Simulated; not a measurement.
# Al4NF: one candidate of a structure search

Aim: relax a trial structure of Al4NF and see where it ends.

Computed with an electronic-structure code (DFT PBE, scalar-relativistic, plane waves, PAW, unless a step's input says otherwise).

### 1 The starting structure

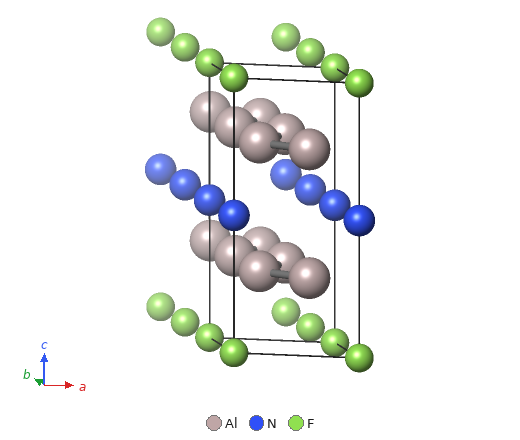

The starting structure, seen slightly off an axis (aluminium light grey, nitrogen blue, fluorine green). 1×3×1 cells are drawn. Atoms on the faces are drawn again on the opposite ones.

As a file:

```
Al N F
1.0
     3.40508    0.00000    0.00000
    -1.70254    2.94888    0.00000
     0.00000    0.00000    7.09190
Al N F
4 1 1
Cartesian
  0.0000 1.9659 5.2060
  0.0000 1.9659 1.8859
  1.7025 0.9830 5.2060
  1.7025 0.9830 1.8859
  0.0000 0.0000 3.5459
  0.0000 0.0000 0.0000
```

A structure generator made this guess: species swapped into a database cell of NbVB4 (P6/mmm, No. 191), with F on the Nb sites, N on the V sites and Al on the B sites. The dimensions are guesses.

### 2 A first look at the guess

input.yaml

```yaml
crystal:
  lattice:
    - [3.40507644, 0.0, 0.0]
    - [-1.70253822, 2.9488827, 0.0]
    - [0.0, 0.0, 7.09189921]
  atoms:
    - { symbol: Al, position: [0.33333333, 0.66666667, 0.73407727] }
    - { symbol: Al, position: [0.33333333, 0.66666667, 0.26592273] }
    - { symbol: Al, position: [0.66666667, 0.33333333, 0.73407727] }
    - { symbol: Al, position: [0.66666667, 0.33333333, 0.26592273] }
    - { symbol: "N", position: [0.0, 0.0, 0.5] }
    - { symbol: F, position: [0.0, 0.0, 0.0] }
basis:
  ecutwfc: 420
kpoints:
  mp_grid: { grid: [6, 6, 4] }
hamiltonian:
  xc: pbe
scf:
  occupations: { method: gaussian, width: 0.1 }
  lower_state_search: "off"
output:
  forces: true
  stress: true
  eigenvalues: true
```

Command:

```sh
dft run input.yaml --threads 1 --pin off --max-ram 2560MiB --backend cpu --events-out ev --progress --plain --runs-dir out
```

The program printed, shortened:

```text
Warning: RAYON_NUM_THREADS=1 ignored (pool sized by the plan → 1); use --threads N
[...]
Pseudopotentials: kind: paw
Pseudopotential: Al, paw, valence charge 3, recommended cutoff 420 eV (normal), Al.paw
Pseudopotential: N, paw, valence charge 5, recommended cutoff 420 eV (normal), N.paw
Pseudopotential: F, paw, valence charge 7, recommended cutoff 420 eV (normal), F.paw
Functional definition: PBE
[...]
Crystal: 6 atoms, lattice volume = 71.211 Å³
Basis set: ecut = 420 eV, 1391 PW (Γ), exchange–correlation on 48×48×96 points (8 copies of the dense FFT grid, shifted against one another)
Bands: 18, of which v1, the nominal top of the filled ones, is band 12 counted from 1 (11 counted from 0)
Symmetry: 24 space group operations
[...]
--- Forces (eV/Å), atoms counted from 1 ---
  atom   1  Al     0.00000000    -0.00000000    -0.78305693
  atom   2  Al     0.00000000    -0.00000000     0.78305693
  atom   3  Al     0.00000000     0.00000000    -0.78305693
  atom   4  Al    -0.00000000     0.00000000     0.78305693
  atom   5  N      0.00000000    -0.00000000     0.00000000
  atom   6  F      0.00000000     0.00000000     0.00000000
[...]
--- Stress (GPa, compression-positive) ---
      121.822767       0.000000       0.000000
        0.000000     121.822767       0.000000
        0.000000       0.000000       0.472838
  P = ⅓ Tr σ = 81.3728 GPa (813.728 kbar)
--- Band table (eV; the first three rows and the last of 21) ---
  k-point 0: bands = ["-14.7266", "-6.5031", "-1.7527", "0.7929", "3.4842", "4.0999", "4.0999", "6.7153", "6.7153", "7.6197", "7.7839", "10.6427", "10.6427", "11.4334", "11.4334", "12.6108", "13.2144", "13.6366"]
[...]
```

It took 4.5 s on 1 thread of Intel Xeon at 2.50GHz (Skylake/Cascade Lake), shared host; peak memory 0.34 GiB.

The probe gives pressure 81.4 GPa, largest force 0.78 eV/Å, gap on this mesh none (metal). A guess like this is first relaxed loosely on the coarse mesh.

### 3 Spin check on a coarse mesh

input.yaml: that of step 2 with these lines changed.

```diff
@@ -10,4 +10,4 @@
     - { symbol: Al, position: [0.66666667, 0.33333333, 0.26592273] }
-    - { symbol: "N", position: [0.0, 0.0, 0.5] }
-    - { symbol: F, position: [0.0, 0.0, 0.0] }
+    - { symbol: "N", position: [0.0, 0.0, 0.5], spin: 1.0 }
+    - { symbol: F, position: [0.0, 0.0, 0.0], spin: 1.0 }
 basis:
@@ -25 +25,4 @@
   eigenvalues: true
+  populations: true
+magnetization:
+  spin_polarized: true
```

Command:

```sh
dft run input.yaml --threads 1 --pin off --max-ram 2560MiB --backend cpu --events-out ev --progress --plain --runs-dir out
```

The program printed, shortened:

```text
[...]
SCF converged after 18 iterations
Magnetization: -0.0000 μB (12.0000 up, 12.0000 down)
Absolute magnetization: 0.0000 μB (∫|ρ↑−ρ↓|, with the PAW one-centre terms)
Spin contamination: 0.0000 ħ² per cell (⟨S²⟩ above its minimum at these occupations)
[...]
--- Löwdin populations: 6 sites ---
  site symbol       q [e]    m [muB]
     0     Al      2.6351    -0.0000
     1     Al      2.6351    -0.0000
     2     Al      2.6351    -0.0000
     3     Al      2.6351    -0.0000
     4      N      5.6795     0.0000
     5      F      7.4748    -0.0000
  spilling = 0.012720 (of n_electrons = 24.000000)
```

Wall time 17 s (1 thread of Intel Xeon at 2.50GHz (Skylake/Cascade Lake), shared host); peak memory 0.37 GiB.

Site by site:

```tsv
atom	Löwdin electrons
Al1	2.64
Al2	2.64
Al3	2.64
Al4	2.64
N5	5.68
F6	7.47
```

The Löwdin counts miss 0.30 of the 24 electrons, which the atomic orbitals do not span, so they are no charges.

The same cell is solved with trial moments on F and N. The largest site moment that stays is 0.00 μB and the cell's total 0.00 μB. The workflow keeps spin only above 0.25 μB on a site, so the next run goes without spin.

[end of part 1 of 3]
